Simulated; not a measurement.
# Os (P6_3/mmc): ballistic conductance

Is Os (P6_3/mmc) a good ballistic conductor?

Main program and level: unnamed code; plane-wave DFT, PBE, PAW files; ballistic transport by layer matching (Landauer), zero bias.

### 1. The starting structure

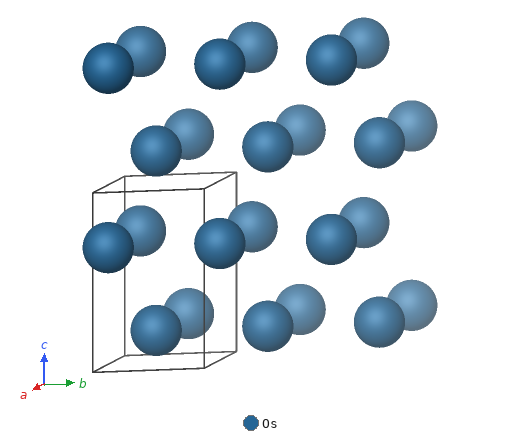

The starting structure, seen slightly off an axis (osmium blue). 2×3×2 cells are drawn.

### 2. Ground state

A single point of the primitive cell comes first: the pressure and the density of states show where the cell and the Fermi level stand, and the states by energy give velocity sums over the whole Fermi surface.

Input file input.yaml:

```yaml
crystal:
  lattice:
    - [2.7341, 0.0, 0.0]
    - [-1.36705, 2.3678000565, 0.0]
    - [0.0, 0.0, 4.3197]
  atoms:
    - { symbol: Os, position: [0.3333333333, 0.6666666667, 0.25] }
    - { symbol: Os, position: [0.6666666667, 0.3333333333, 0.75] }
hamiltonian:
  xc: pbe
scf:
  occupations: { method: fermi_dirac, width: 0.1 }
kpoints:
  mp_grid: { grid: [17, 17, 10] }
output:
  states_by_energy: { minimum_broadening: 0.025 }
  dos: { projected: false, e_range: [-8, 6], de: 0.05 }
  forces: true
  stress: true
  write_potential: true
  write_density: true
  volumetric_format: npy
  elf: true
```

The run is started by

```console
$ dft run input.yaml --threads 4 --pin off --max-ram 14336MiB --backend cpu --events-out ev --progress --plain --runs-dir out
```

Numbers of over 12 decimals in the logs are rounded to 6 here.

What it wrote:

```text
Engine: dft, aarch64-unknown-linux-gnu
Pseudopotentials: kind: paw
Pseudopotential: Os, paw, valence charge 16, recommended cutoff 420 eV (normal), Os.paw
Functional definition: PBE
  parameter kappa = 0.804
  parameter beta = 0.066725
  exchange = pbe_x(kappa = kappa, mu = beta*pi^2/3)
  correlation = pbe_c(beta = beta)
Crystal: 2 atoms, lattice volume = 27.965 Å³
Basis set: ecut = 420 eV, 537 PW (Γ), exchange–correlation on 40×40×60 points (8 copies of the dense FFT grid, shifted against one another)
Bands: 20, of which v1, the nominal top of the filled ones, is band 16 counted from 1 (15 counted from 0)
Symmetry: 24 space group operations
Space group: P63/mmc (ITA 194), of the structure as read, at distance tolerance 3.0e-5 Å
k-points: 198 of 2890
Non-local potential: Os, projectors of the file, l = 0: 3, l = 1: 2, l = 2: 2, l = 3: 1
PAW form: soft (Blöchl's): semilocal exchange-correlation on the pseudo side does not see the compensation charge
PAW one-centre angular grid: Os, 590 points (default); XC on 64 Gauss nodes
Initial density: superposition of atomic densities (neutral atoms: chi_scale 0, normalization atom), corrected by the library's trained network
Initial wavefunctions: pseudopotential atomic-orbital guess
Functional: x = pbe(κ = 0.804, μ = 0.219515), c = pbe(β = 0.066725)
SCF iter   1: F=—  HF=-22769.093906 eV  |F-HF|=—  |Δ(HF+E_count)|=         —  Δρ=9.34e-3  dr2=8.72e-3  ethr=1.77e-3  ⟨swp⟩=4.7  Hψ=15322  notcnv=0
preconditioner: auto → none  [metal: Δε(μ)=0.037 eV  Ē_g=6.871 eV  σ=0.100 eV  W_gap=0.09  n_scr=8 (ndim 8)  ℏωp=28.1 eV  f_vac=0.000  D(μ)=1.25/eV (n_scr^D=8)  sad-step TF]
SCF iter   2: F=—  HF=-22769.096972 eV  |F-HF|=—  |Δ(HF+E_count)|=   3.07e-3  Δρ=5.47e-3  dr2=2.95e-3  ethr=2.72e-5  ⟨swp⟩=2.0  Hψ=6825  notcnv=0
SCF iter   3: F=—  HF=-22769.098417 eV  |F-HF|=—  |Δ(HF+E_count)|=   1.45e-3  Δρ=2.55e-4  dr2=1.02e-5  ethr=9.21e-6  ⟨swp⟩=2.0  Hψ=5563  notcnv=0
SCF iter   4: F=—  HF=-22769.098444 eV  |F-HF|=—  |Δ(HF+E_count)|=   2.66e-5  Δρ=5.27e-5  dr2=3.96e-7  ethr=3.19e-8  ⟨swp⟩=2.0  Hψ=5700  notcnv=0
iter 5 did not close the SCF: its close was put off for the readings that it lacked (scf_convergence_deferred on its scf_iter line)
SCF iter   5: F=-22769.098444 eV  HF=-22769.098444 eV  |F-HF|=1.58e-9  |Δ(HF+E_count)|=   5.67e-9  Δρ=5.94e-6  dr2=5.39e-9  ethr=1.24e-9  ⟨swp⟩=2.0  Hψ=5583  notcnv=0
SCF iter   6: F=-22769.098444 eV  HF=-22769.098444 eV  |F-HF|=1.02e-10  |Δ(HF+E_count)|=  5.86e-10  Δρ=1.32e-6  dr2=2.46e-10  ethr=1.69e-11  ⟨swp⟩=4.6  Hψ=20722  notcnv=0
SCF 1 converged in 6 iterations: F = -22769.098444 eV  dr2 = 2.46e-10
  greatest PAW one-centre occupation: 1.000 electrons in one spin orbital (limit 2), on the Os atom at site 1 (counted from 0), in its partial waves of l = 0
NSCF: frozen V_eff on 8 k-points
SCF converged after 6 iterations
Free energy (F): -22769.098444 eV
Harris-Foulkes:  -22769.098444 eV  (|F-HF|=1.02e-10)
Internal energy: -22769.057206 eV  (E = F + TS)
E sigma→0 (E₀):  -22769.077825 eV
Entropy (-TS):   -0.041238 eV (-20.619 meV/atom)
Fermi energy:    26.063941 eV
--- Per-component energies (eV) ---
  E_band       = -129.352190
  E_kinetic    = 1124.930037
  E_local      = -1565.368869  (includes V_loc(G=0)·N_el)
  E_nonlocal   = -3.716501
  E_hartree    = 651.465243
  E_xc         = -534.095889
  E_vxc        = -569.052154  (∫ρ·V_xc dr)
  E_paw        = -18023.690775  (= ΣΔE_a)
  E_vpaw       = -419.075088  (= ΣTr[D̂ρ^β])
  E_aug_tail   = -0.000169  (compensation charges beyond the density's cutoff)
  E_ewald      = -4418.580283
  E_smearing   = -0.041238  (= −TS)
  E_closure    = -0.000000  (closes the sum)
  Σ components = -22769.098444   (vs F -22769.098444, Δ=0.00e0)
--- Forces (eV/Å), atoms counted from 1 ---
  atom   1  Os    -0.00000000    -0.00000000     0.00000000
  atom   2  Os    -0.00000000     0.00000000     0.00000000
  max |Σ_I F_I| component: 1.48e-16 eV/Å
--- Stress (GPa, compression-positive) ---
        8.880260       0.000000       0.000000
        0.000000       8.880260      -0.000000
        0.000000      -0.000000       8.751635
  P = ⅓ Tr σ = 8.8374 GPa (88.374 kbar)
--- Band table (eV; the first three rows and the last of 198) ---
  k-point 0: bands = [... 12 lower, 23.2268, 23.8121, 23.8121, 24.4685, 24.4685, 26.0447, 27.7285, 27.7285]
  k-point 1: bands = [... 12 lower, 23.1531, 23.7289, 23.7289, 24.6616, 24.6616, 25.6303, 27.7468, 27.7468]
  k-point 2: bands = [... 12 lower, 22.9530, 23.5135, 23.5135, 24.6648, 25.1311, 25.1311, 27.7558, 27.7558]
  k-point 197: bands = [... 12 lower, 22.5772, 22.5772, 24.6836, 24.6836, 27.7132, 27.7132, 34.0407, 34.0407]
```

It took 2.6 min on 4 threads of Arm Neoverse V1, shared host; peak memory 1.3 GiB; 9.2 min of CPU time.

This step gave:

- free energy: -22769.0984 eV
- energy at zero smearing: -22769.0778 eV
- Fermi energy: 26.06 eV
- pressure: 8.837 GPa

The density of states has structure finer than the step of the table below, so its rows give means over 0.5 eV, whole bins alone (the curve runs from -8 to 1.85 eV). Peaks (eV: height): -6.55: 2.70, -5.50: 3.51, -4.80: 3.02, -3.65: 3.64, -2.75: 3.14, -2.15: 3.08.

Cut short of the highest computed levels, where the bands run out. The density of states by energy, zero at the Fermi level; means over each step:

```csv
energy (eV),density of states (states/eV a cell)
-7.5,1.50
-7.0,1.84
-6.5,2.16
-6.0,1.57
-5.5,2.02
-5.0,2.04
-4.5,2.45
-4.0,0.981
-3.5,3.15
-3.0,2.59
-2.5,2.64
-2.0,2.71
-1.5,1.81
-1.0,1.38
-0.5,1.29
0.0,1.19
0.5,1.29
1.0,1.50
1.5,2.20
```

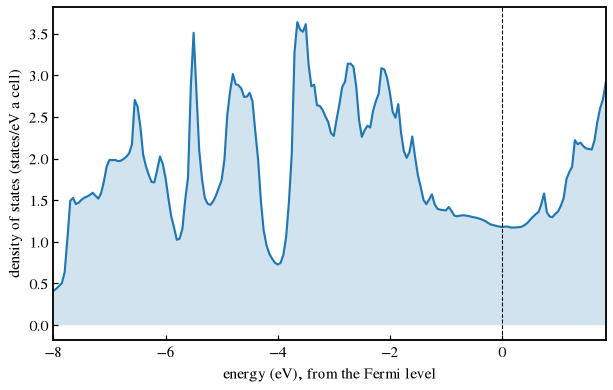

Density of states against energy.

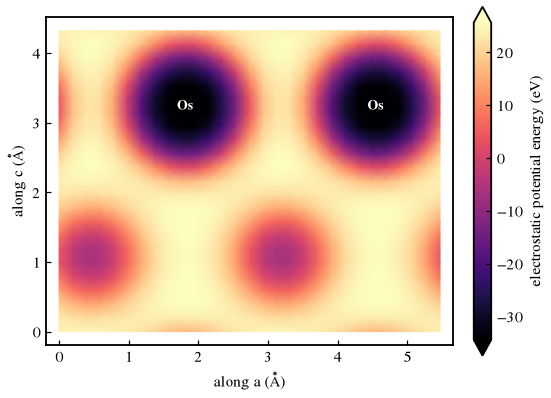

Electrostatic potential energy in the ac plane at fractional y = 0.333, with atoms of Os within 0.2 Å of it. With pseudopotentials it is smooth inside the atoms' cores, unlike the true potential.

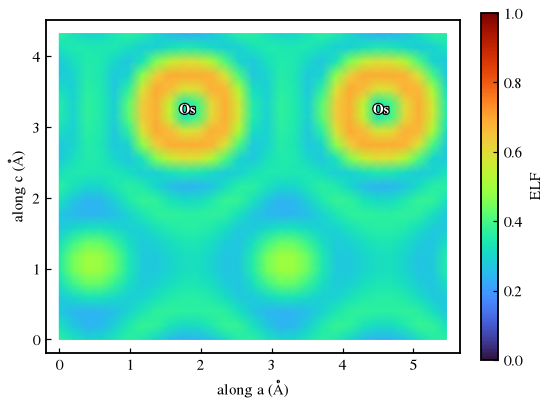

ELF in the ac plane at fractional y = 0.333, with atoms of Os within 0.2 Å of it. It is the smooth field of the valence electrons, not physical close to the nuclei.

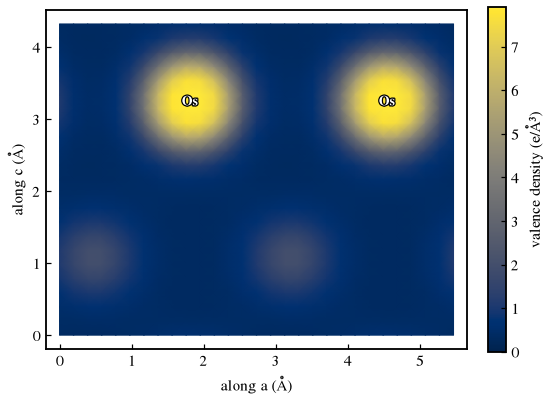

Valence density in the ac plane at fractional y = 0.333, with atoms of Os within 0.2 Å of it. It is the smooth field of the valence electrons, not physical close to the nuclei.

The pressure of 8.8 GPa shows that this functional would expand the cell, by an amount that the stiffness sets; the lattice is kept as given.

### 3. Current along the normal of (001)

The cell is set up so that its first two vectors span the (001) plane. A perfect crystal passes every channel, so the count of right-moving states at the Fermi level is the result. The mesh across the current, 34×34, is finer than the density's, because channels open and close sharply across the zone. Energies from -0.27 to 0.27 eV in steps of 0.036 eV cover the slope of the Fermi function at 300 K, so the program can form a conductance.

Input file input.yaml:

```yaml
crystal:
  lattice:
    - [2.7341, 0.0, 0.0]
    - [-1.36705, 2.3678000565, 0.0]
    - [0.0, 0.0, 4.3197]
  atoms:
    - { symbol: Os, position: [0.6666666667, 0.3333333333, 0.25] }
    - { symbol: Os, position: [0.3333333333, 0.6666666667, 0.75] }
hamiltonian:
  xc: pbe
scf:
  occupations: { method: fermi_dirac, width: 0.1 }
kpoints:
  mp_grid: { grid: [17, 17, 9] }
output:
  transmission:
    leads: [[0, 0]]
    kmesh: [34, 34]
    e_range: [-0.27, 0.27]
    de: 0.036
```

What it wrote:

```text
[...]
Crystal: 2 atoms, lattice volume = 27.965 Å³
Basis set: ecut = 420 eV, 537 PW (Γ)
Bands: 20, of which v1, the nominal top of the filled ones, is band 16 counted from 1 (15 counted from 0)
Symmetry: 24 space group operations
[...]
k-points: 165 of 2601
[...]
SCF iter   1: F=—  HF=-22769.094749 eV  |F-HF|=—  |Δ(HF+E_count)|=         —  Δρ=9.37e-3  dr2=8.66e-3  ethr=1.77e-3  ⟨swp⟩=4.7  Hψ=12837  notcnv=0
[...]
SCF iter   6: F=-22769.099304 eV  HF=-22769.099304 eV  |F-HF|=1.16e-10  |Δ(HF+E_count)|=  5.28e-10  Δρ=1.34e-6  dr2=2.50e-10  ethr=1.68e-11  ⟨swp⟩=1.0  Hψ=9307  notcnv=0
SCF 1 converged in 6 iterations: F = -22769.099304 eV  dr2 = 2.50e-10
[...]
transmission: 72 of 684 steps passed
transmission: 138 of 684 steps passed
[...]
transmission: 684 of 684 steps passed
SCF converged after 6 iterations
Free energy (F): -22769.099304 eV
[...]
Internal energy: -22769.059197 eV  (E = F + TS)
E sigma→0 (E₀):  -22769.079251 eV
Entropy (-TS):   -0.040107 eV (-20.053 meV/atom)
Fermi energy:    26.055005 eV
[...]
--- Band table (eV; the first three rows and the last of 165) ---
  k-point 0: bands = [... 12 lower, 23.2268, 23.8133, 23.8133, 24.4689, 24.4689, 26.0445, 27.7291, 27.7291]
  k-point 1: bands = [... 12 lower, 23.1362, 23.7115, 23.7115, 24.7038, 24.7038, 25.5411, 27.7505, 27.7505]
  k-point 2: bands = [... 12 lower, 22.8967, 23.4562, 23.4562, 24.4235, 25.2575, 25.2575, 27.7476, 27.7476]
  k-point 164: bands = [... 12 lower, 22.5571, 22.6109, 24.5472, 24.9136, 27.6560, 27.7742, 33.6587, 33.9857]
--- Transmission ---
  basis      : 55 plane waves across, 6 finite elements along
  points     : 114, standing for a mesh of 34 x 34
  filling    : by the input's occupations and mesh, since the crystals that have channels conduct as metals do. If one of these is a semiconductor, that mesh has misplaced its level
  energies   : 16 from -0.270000 to 0.270000 eV about the Fermi level, 0.036000 eV apart; the leads are filled to 0.000000 eV, and channels, transmission and decay are at 0.018000 eV
  crystal 0  : Os2, at the sites [0, 0], period 4.3197 Å: whole cells are its period
    offset         : up to 0.0000 Å between an atom of the period and one for which it stands
    filled         : 6.1 meV under the level at which it is neutral
    channels       : 1.177336e0 a spin
    conductance    : 1.4221e15 S/m² at 300 K; may be off by some 0.0 % by where its bands' edges are placed, 3.1 % from the k-mesh, 0.0 % from the distance to neutral
    slowest decay  : 0.1118 /Å at (0.2353, 0.2059)
```

Elapsed: 18 s, on 4 threads; peak memory 0.35 GiB.

Numbers from this step:

- free energy: -22769.0993 eV
- energy at zero smearing: -22769.0793 eV
- cell area: 6.474 Å²
- ballistic conductance of the lead: 1.42e15 S/m²
- estimated errors of the lead's conductance: 0, 3.1, 0 % (band edges, k-mesh, distance from neutral)
- lead conductance per cell: 1.188 G₀

Per spin. Open channels, zone mean, lead against energy, zero at the Fermi level:

```csv
energy (eV),"open channels, zone mean, lead"
-0.270,1.27
-0.234,1.25
-0.198,1.23
-0.162,1.22
-0.126,1.21
-0.090,1.20
-0.054,1.20
-0.018,1.18
0.018,1.18
0.054,1.17
0.090,1.28
0.126,1.23
0.162,1.22
0.198,1.19
0.234,1.16
0.270,1.18
```

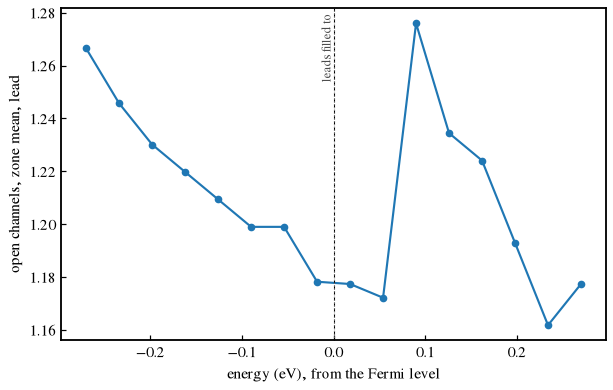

Open channels, zone mean, lead, plotted against energy.

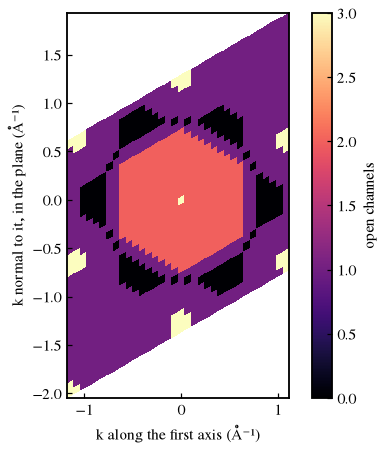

Open channels over k1 and k2. At -0.0180 eV from the Fermi level (the log's summary may quote the solved energy on the other side of it).

K parallel (0, 0); listed up to 1.5 Å⁻¹. Im kz of the slowest decaying states against energy, zero at the Fermi level:

```csv
energy (eV),decay 1 (Å⁻¹),decay 2 (Å⁻¹),decay 3 (Å⁻¹),decay 4 (Å⁻¹)
-0.270,0.464,0.682,1.41,-
-0.234,0.465,0.686,1.40,-
-0.198,0.465,0.689,1.40,-
-0.162,0.466,0.693,1.40,-
-0.126,0.466,0.696,1.39,-
-0.090,0.466,0.700,1.39,-
-0.054,0.466,0.703,1.39,-
-0.018,0.466,0.707,1.38,-
0.018,0.0369,0.466,0.710,1.38
0.054,0.0552,0.466,0.714,1.38
0.090,0.0686,0.466,0.717,1.37
0.126,0.0796,0.465,0.720,1.37
0.162,0.0892,0.465,0.724,1.36
0.198,0.0977,0.464,0.727,1.36
0.234,0.105,0.463,0.730,1.36
0.270,0.113,0.462,0.734,1.35
```

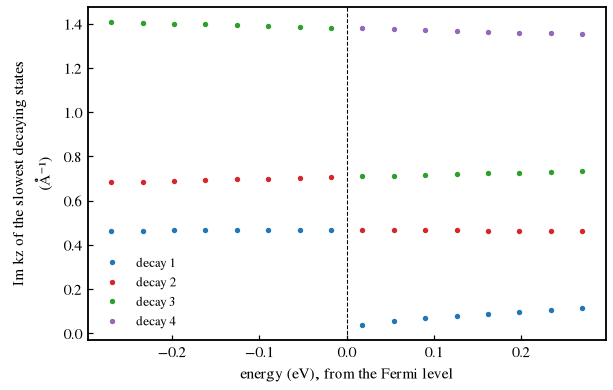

Im kz of the slowest decaying states against energy.

The program's largest error estimate for it is 3.1 %, from the k-mesh.

By hand: G/A = G0 N/A = 7.748×10⁻⁵ S × 1.188 / 6.474×10⁻²⁰ m² = 1.42×10¹⁵ S/m², with N the thermal mean of the channels per spin.

(Part 1 of 3 ends here.)

[Logs are printed without paths, hosts, clocks, repeated set-up lines and the standing remarks that a program may print on its own settings, such as how far it seeks lower states.]

[Hosts, paths, dates, database ids (printed as entryN), source tags and the programs' standing remarks are cut or masked in the printed files.]
